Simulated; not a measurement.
**H2O (triplet): a spread of methods, bases and active spaces at distance H1–H2 along a hydrogen transfer = 1.112 Å**

What do other methods, bases and active spaces give for H2O (triplet) at this geometry, and how long do they take?

Computed with an electronic-structure code, Gaussian basis. Level: the settings change from run to run.

## 1. The system

The geometry derives from fragments relaxed apart (PBE0/def2-TZVP) and kept rigid, so it is no stationary point. A hydrogen atom is moved between rigid fragments.

3 atoms, charge 0, spin multiplicity 3.

Atoms are counted from 1 here; the program's logs count them from 0.

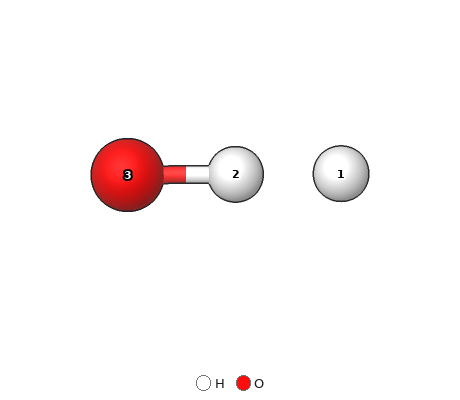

The geometry (hydrogen white, oxygen red); atoms are numbered from 1 in the order of the file.

## 2. CCSDT(Q) on ROHF/6-31++G**

File in.yaml:

```yaml
crystal:
  periodic: [false, false, false]
  atoms:
    - {symbol: H, position_ang: [0.000000, 0.000000, -1.120333]}
    - {symbol: H, position_ang: [0.000000, 0.000000, -0.008333]}
    - {symbol: O, position_ang: [0.000000, 0.000000, 1.128667]}
basis:
  gaussian: {orbitals: "6-31++G**"}
magnetization: {spin_polarized: false, initial_magnetization: 2}
correlation: {method: ccsdt_q, electrons: valence}
scf: {omitted_lower_state_checks: [cluster_reference]}
```

Run with:

```console
$ dft run in.yaml --threads 1 --pin off --events-out ev --progress --plain --max-ram 2393MiB
```

Log, shortened:

```text
Functional definition: HF
  name "HF"
  cite "Fock, Z. Phys. 61, 126 (1930) doi:10.1007/BF01340294"
  parent pbe
[...]
450 factors; integrals over basis functions are off by at most 1.3e-7 eV
[...]
mean field -2063.97983055 eV, -75.8498597569 hartree, gradient 3.9e-6 eV, S^2 2.000000; 6 other end points of the search recorded, 0 dependent functions left out
1 core orbitals not correlated: weight in the atoms' cores, before any rotation towards them, 1.000 or more for the frozen orbitals, at most 0.000 for the correlated occupied ones
reference -2063.97983055 eV, -75.8498597569 hartree; 5, 3 occupied and 25, 27 virtual orbitals, 450 factors
second order -4.42638754 eV of doubles, -0.16064577 eV of singles
cycle   1  -4.84659768 eV  change   -2.5e-1 eV  update   6.4e-2
[...]
cycle  16  -5.16629872 eV  change   -6.5e-7 eV  update   6.4e-7
perturbative correction -0.00901210 eV, -0.0003311886 hartree
Total energy: -2069.15514137 eV, -76.0400489217 hartree
Checks for a lower state left out: cluster_reference
```

It took 4.2 s on 1 thread of Arm Neoverse V2, shared host.

From the report: correlation -5.1753 eV; T1 0.035; largest double amplitude 0.06.

## 3. MRCISD+Q(6,6)/def2-mTZVP

File in.yaml:

```yaml
crystal:
  periodic: [false, false, false]
  atoms:
    - {symbol: H, position_ang: [0.000000, 0.000000, -1.120333]}
    - {symbol: H, position_ang: [0.000000, 0.000000, -0.008333]}
    - {symbol: O, position_ang: [0.000000, 0.000000, 1.128667]}
basis:
  gaussian: {orbitals: def2-mTZVP}
magnetization: {spin_polarized: false, initial_magnetization: 2}
correlation: {method: fic_mrcisd_q, electrons: outside_noble_gas, active_space: {window: {electrons: 6, orbitals: 6}}}
```

Launched as before.

Log, shortened:

```text
Functional definition: HF
  name "HF"
  cite "Fock, Z. Phys. 61, 126 (1930) doi:10.1007/BF01340294"
  parent pbe
[...]
284 factors; integrals over basis functions are off by at most 1.3e-3 eV
[...]
mean field -2064.65323692 eV, -75.8746069846 hartree, gradient 2.2e-6 eV, S^2 2.000000; 6 other end points of the search recorded, 0 dependent functions left out
reference -2064.65323692 eV, -75.8746069846 hartree; 6, 4 occupied and 24, 26 virtual orbitals, 284 factors
state -2066.36288004 eV, -75.9374352105 hartree
contracted CI cycle   1: correlation 0.00000000 eV, 0.0000000000 hartree, residual 2.10e1 eV
contracted CI cycle   2: correlation -3.46904931 eV, -0.1274852108 hartree, residual 3.71e0 eV
contracted CI cycle   3: correlation -3.58496792 eV, -0.1317451410 hartree, residual 8.93e-1 eV
contracted CI cycle   4: correlation -3.59275305 eV, -0.1320312394 hartree, residual 2.59e-1 eV
contracted CI cycle   5: correlation -3.59338581 eV, -0.1320544929 hartree, residual 7.69e-2 eV
contracted CI cycle   6: correlation -3.59344152 eV, -0.1320565401 hartree, residual 2.35e-2 eV
contracted CI cycle   7: correlation -3.59344705 eV, -0.1320567434 hartree, residual 6.81e-3 eV
contracted CI cycle   8: correlation -3.59344754 eV, -0.1320567614 hartree, residual 2.00e-3 eV
contracted CI cycle   9: correlation -3.59344758 eV, -0.1320567629 hartree, residual 5.93e-4 eV
state -2066.36288004 eV, -75.9374352105 hartree; corrected -2070.09441344 eV, -76.0745665334 hartree
Total energy: -2070.09441344 eV, -76.0745665334 hartree
```

It took 1.2 s on 1 thread of Arm Neoverse V2, shared host.

From the report: 400 determinants; active occupations 1.98, 1.96, 1.00, 1.00, 0.04, 0.02.

## 4. CCSDT/def2-TZVP

File in.yaml:

```yaml
crystal:
  periodic: [false, false, false]
  atoms:
    - {symbol: H, position_ang: [0.000000, 0.000000, -1.120333]}
    - {symbol: H, position_ang: [0.000000, 0.000000, -0.008333]}
    - {symbol: O, position_ang: [0.000000, 0.000000, 1.128667]}
basis:
  gaussian: {orbitals: def2-TZVP, fitting: {mean_field: def2-universal-jkfit}}
magnetization: {spin_polarized: false, initial_magnetization: 2}
hamiltonian: {xc: {name: PBE}, pseudopotentials: {relativity: none}}
correlation: {method: ccsdt, electrons: valence}
accuracy: high
scf: {lower_state_search: off}
```

Launched as before.

Log, shortened:

```text
Functional definition: PBE
  name "PBE"
  cite "Perdew, Burke & Ernzerhof, Phys. Rev. Lett. 77, 3865 (1996) doi:10.1103/PhysRevLett.77.3865"
  parent pbe
[...]
113 factors; integrals over basis functions are off by at most 8.9e-1 eV
[...]
mean field -2072.78711662 eV, -76.1735215502 hartree, gradient 8.9e-8 eV, S^2 2.000000; 0 other end points of the search recorded, 0 dependent functions left out
1 core orbitals not correlated: weight in the atoms' cores, before any rotation towards them, 1.000 or more for the frozen orbitals, at most 0.000 for the correlated occupied ones
reference -2064.44426135 eV, -75.8669272741 hartree; 5, 3 occupied and 37, 39 virtual orbitals, 113 factors
second order -6.00225933 eV of doubles, -0.45492259 eV of singles
cycle   1  -6.50271351 eV  change   -4.0e-2 eV  update   5.5e-2
[...]
cycle  25  -6.88085816 eV  change  -9.6e-11 eV  update  4.6e-10
Total energy: -2071.32511951 eV, -76.1197941473 hartree
Checks for a lower state left out: stability, starts, cluster_reference, orbital_swaps, neighbouring_geometries, increment
```

It took 7 s on 1 thread of Arm Neoverse V2, shared host.

From the report: correlation -6.8809 eV; T1 0.026; largest double amplitude 0.06. The orbitals are Kohn-Sham ones, so correlation energy and T1 don't compare with those on Hartree-Fock orbitals.

## 5. CCSDT(Q) on UHF/STO-3G

File in.yaml:

```yaml
crystal:
  periodic: [false, false, false]
  atoms:
    - {symbol: H, position_ang: [0.000000, 0.000000, -1.120333]}
    - {symbol: H, position_ang: [0.000000, 0.000000, -0.008333]}
    - {symbol: O, position_ang: [0.000000, 0.000000, 1.128667]}
basis:
  gaussian: {orbitals: STO-3G}
magnetization: {spin_polarized: true, initial_magnetization: 2}
correlation: {method: ccsdt_q, electrons: all, diis_vectors: 12}
accuracy: high
scf: {lower_state_search: off}
```

Same command.

Log, shortened:

```text
Functional definition: HF
  name "HF"
  cite "Fock, Z. Phys. 61, 126 (1930) doi:10.1007/BF01340294"
  parent pbe
[...]
92 factors; integrals over basis functions are off by at most 3.6e-8 eV
[...]
mean field -2036.23510206 eV, -74.8302597910 hartree, gradient 7.2e-8 eV, S^2 2.074440; 0 other end points of the search recorded, 0 dependent functions left out
reference -2036.23510206 eV, -74.8302597910 hartree; 6, 4 occupied and 1, 3 virtual orbitals, 92 factors
second order -0.42053047 eV of doubles, -0.00000000 eV of singles
cycle   1  -0.60351697 eV  change   -1.8e-1 eV  update   4.4e-2
[...]
cycle  20  -0.85549673 eV  change  -7.2e-11 eV  update  1.2e-10
perturbative correction -0.00000000 eV, -0.0000000001 hartree
Total energy: -2037.09059879 eV, -74.8616987159 hartree
Checks for a lower state left out: stability, starts, cluster_reference, orbital_swaps, neighbouring_geometries, increment
```

It took 0.27 s on 1 thread of Arm Neoverse V2, shared host.

From the report: ⟨S²⟩ of the determinant 2.074 (pure triplet: 2.00); correlation -0.8555 eV; T1 0.014; largest double amplitude 0.15.

## 6. MP2 on UHF/6-31G*

File in.yaml:

```yaml
crystal:
  periodic: [false, false, false]
  atoms:
    - {symbol: H, position_ang: [0.000000, 0.000000, -1.120333]}
    - {symbol: H, position_ang: [0.000000, 0.000000, -0.008333]}
    - {symbol: O, position_ang: [0.000000, 0.000000, 1.128667]}
basis:
  gaussian: {orbitals: "6-31G*"}
magnetization: {spin_polarized: true, initial_magnetization: 2}
correlation: {method: mp2, electrons: outside_noble_gas}
```

Same command.

Log:

```text
Functional definition: HF
  name "HF"
  cite "Fock, Z. Phys. 61, 126 (1930) doi:10.1007/BF01340294"
  parent pbe
  exchange = exact_x
  correlation = 0
189 factors; integrals over basis functions are off by at most 8.1e-4 eV
mean field evaluation 1: about -2063.1858 eV, gradient 1.0e1 eV
mean field evaluation 2: about -2063.1862 eV, gradient 1.0e1 eV
mean field evaluation 4: about -2064.0188 eV, gradient 2.0e0 eV
mean field evaluation 8: about -2064.0700 eV, gradient 7.2e-4 eV
mean field evaluation 16: about -2064.0700 eV, gradient 1.1e-6 eV
mean field evaluation 32: about -2062.2656 eV, gradient 1.1e0 eV
mean field -2064.06997972 eV, -75.8531726780 hartree, gradient 2.5e-6 eV, S^2 2.057009; 6 other end points of the search recorded, 0 dependent functions left out
1 core orbitals not correlated: weight in the atoms' cores, before any rotation towards them, 1.000 or more for the frozen orbitals, at most 0.000 for the correlated occupied ones
reference -2064.06997972 eV, -75.8531726780 hartree; 5, 3 occupied and 13, 15 virtual orbitals, 189 factors
second order -3.80876978 eV of doubles, -0.00000000 eV of singles
Total energy: -2067.87874951 eV, -75.9931423859 hartree
```

Wall time 0.09 s (1 thread of Arm Neoverse V2, shared host).

From the report: ⟨S²⟩ of the determinant 2.057 (pure triplet: 2.00).

## 7. CISD/6-31G

File in.yaml:

```yaml
crystal:
  periodic: [false, false, false]
  atoms:
    - {symbol: H, position_ang: [0.000000, 0.000000, -1.120333]}
    - {symbol: H, position_ang: [0.000000, 0.000000, -0.008333]}
    - {symbol: O, position_ang: [0.000000, 0.000000, 1.128667]}
basis:
  gaussian: {orbitals: 6-31G, fitting: {mean_field: def2-universal-jkfit}}
magnetization: {spin_polarized: false, initial_magnetization: 2}
correlation: {active_space: {ras: {orbitals: [3, 2, 7], electrons: 8, max_holes: 2, max_particles: 2}, fixed_orbitals: true}}
output: {forces: true}
```

Same command.

Log, shortened:

```text
Functional definition: HF
  name "HF"
  cite "Fock, Z. Phys. 61, 126 (1930) doi:10.1007/BF01340294"
  parent pbe
[...]
113 factors; integrals over basis functions are off by at most 9.7e-2 eV
[...]
mean field -2063.34573459 eV, -75.8265571602 hartree, gradient 3.7e-7 eV, S^2 2.000000; 6 other end points of the search recorded, 0 dependent functions left out
reference -2063.34573459 eV, -75.8265571602 hartree; 6, 4 occupied and 7, 9 virtual orbitals, 113 factors
state -2066.44501901 eV, -75.9404537620 hartree
[...]
Total energy: -2066.44501901 eV, -75.9404537620 hartree
Atom 0 at     0.000000     0.000000    -1.120333 Å, force     0.000000     0.000000    -0.019066 eV/Å
Atom 1 at     0.000000     0.000000    -0.008333 Å, force     0.000000    -0.000000     0.975349 eV/Å
Atom 2 at     0.000000     0.000000     1.128667 Å, force    -0.000000     0.000000    -0.956283 eV/Å
Dipole moment:     0.000000    -0.000000    -0.347021 e Å
```

Wall time 0.36 s (1 thread of Arm Neoverse V2, shared host).

From the report: 1,238 determinants.

## 8. BCCD(T) on UHF/cc-pVDZ

File in.yaml:

```yaml
crystal:
  periodic: [false, false, false]
  atoms:
    - {symbol: H, position_ang: [0.000000, 0.000000, -1.120333]}
    - {symbol: H, position_ang: [0.000000, 0.000000, -0.008333]}
    - {symbol: O, position_ang: [0.000000, 0.000000, 1.128667]}
basis:
  gaussian: {orbitals: cc-pVDZ}
magnetization: {spin_polarized: true, initial_magnetization: 2}
correlation: {method: bccd_t, electrons: all}
output: {forces: true}
```

Launched as before.

Log, shortened:

```text
Functional definition: HF
  name "HF"
  cite "Fock, Z. Phys. 61, 126 (1930) doi:10.1007/BF01340294"
  parent pbe
[...]
215 factors; integrals over basis functions are off by at most 1.5e-3 eV
[...]
mean field -2064.44741106 eV, -75.8670430238 hartree, gradient 2.7e-6 eV, S^2 2.052864; 6 other end points of the search recorded, 0 dependent functions left out
determinant -2064.44741106 eV, -75.8670430238 hartree, with singles and doubles -2069.23661135 eV, -76.0430428880 hartree
determinant -2062.69129519 eV, -75.8025069560 hartree, with singles and doubles -2067.07667973 eV, -75.9636668652 hartree
reference -2064.44741106 eV, -75.8670430238 hartree; 6, 4 occupied and 18, 20 virtual orbitals, 215 factors
second order -4.23395925 eV of doubles, -0.00000000 eV of singles
cycle   1  -4.78262507 eV  change    6.6e-3 eV  update   3.8e-3
[...]
cycle  10  -4.78284641 eV  change    7.7e-7 eV  update   8.7e-7
perturbative correction -0.07338984 eV, -0.0026970270 hartree
[...]
Total energy: -2069.30364732 eV, -76.0455064146 hartree
Atom 0 at     0.000000     0.000000    -1.120333 Å, force    -0.000000     0.000000     0.160908 eV/Å
Atom 1 at     0.000000     0.000000    -0.008333 Å, force     0.000000     0.000000     1.495698 eV/Å
Atom 2 at     0.000000     0.000000     1.128667 Å, force     0.000000    -0.000000    -1.656606 eV/Å
Dipole moment:    -0.000000    -0.000000    -0.289749 e Å
```

Run time: 0.93 s. Hardware: 1 thread of Arm Neoverse V2, shared host.

From the report: ⟨S²⟩ of the determinant 2.053 (pure triplet: 2.00); correlation -4.8562 eV; largest double amplitude 0.06.

## 9. CCSDT on UHF/6-31++G**

Edit in.yaml of step 8 so:

```diff
@@ -7,5 +7,4 @@
 basis:
-  gaussian: {orbitals: cc-pVDZ}
+  gaussian: {orbitals: "6-31++G**"}
 magnetization: {spin_polarized: true, initial_magnetization: 2}
-correlation: {method: bccd_t, electrons: all}
-output: {forces: true}
+correlation: {method: ccsdt, electrons: valence}
```

Launched as before.

Log, shortened:

```text
Functional definition: HF
  name "HF"
  cite "Fock, Z. Phys. 61, 126 (1930) doi:10.1007/BF01340294"
  parent pbe
[...]
450 factors; integrals over basis functions are off by at most 1.3e-7 eV
[...]
mean field -2064.36533455 eV, -75.8640267678 hartree, gradient 8.0e-6 eV, S^2 2.054514; 6 other end points of the search recorded, 0 dependent functions left out
determinant -2064.36533455 eV, -75.8640267678 hartree, with singles and doubles -2069.03455094 eV, -76.0356173049 hartree
determinant -2062.55780234 eV, -75.7976011840 hartree, with singles and doubles -2066.65503835 eV, -75.9481718304 hartree
1 core orbitals not correlated: weight in the atoms' cores, before any rotation towards them, 1.000 or more for the frozen orbitals, at most 0.000 for the correlated occupied ones
reference -2064.36533455 eV, -75.8640267678 hartree; 5, 3 occupied and 25, 27 virtual orbitals, 450 factors
second order -4.14255105 eV of doubles, -0.00000000 eV of singles
cycle   1  -4.45475802 eV  change   -3.1e-1 eV  update   5.9e-2
[...]
cycle  17  -4.78231436 eV  change   -3.1e-7 eV  update   3.7e-7
Total energy: -2069.14764892 eV, -76.0397735790 hartree
```

Run time: 2 s. Hardware: 1 thread of Arm Neoverse V2, shared host.

From the report: ⟨S²⟩ of the determinant 2.055 (pure triplet: 2.00); correlation -4.7823 eV; T1 0.020; largest double amplitude 0.05.

## 10. The runs in one table

```tsv
level	correlated	functions	energy (eV)	time
CCSDT(Q) on ROHF/6-31++G**	valence	31	-2069.1551	4.2 s
MRCISD+Q(6,6)/def2-mTZVP	outside noble gas	30	-2070.0944	1.2 s
CCSDT/def2-TZVP (on PBE orbitals)	valence	43	-2071.3251	7 s
CCSDT(Q) on UHF/STO-3G	all	7	-2037.0906	0.27 s
MP2 on UHF/6-31G*	outside noble gas	19	-2067.8787	0.09 s
CISD/6-31G	valence	13	-2066.4450	0.36 s
BCCD(T) on UHF/cc-pVDZ	all	24	-2069.3036	0.93 s
CCSDT on UHF/6-31++G**	valence	31	-2069.1476	2 s
```

## 11. Outcome

| quantity | value |
| --- | --- |
| runs | 8 |
| quickest | MP2 on UHF/6-31G*, 0.09 s |
| slowest | CCSDT/def2-TZVP (on PBE orbitals), 7 s |

**Reading.** Total energies in different bases, with other cores or another treatment of relativity can't be set against each other. CCSDT/def2-TZVP (on PBE orbitals) took 78 times as long as MP2 on UHF/6-31G*; the jobs differ in more than the method.
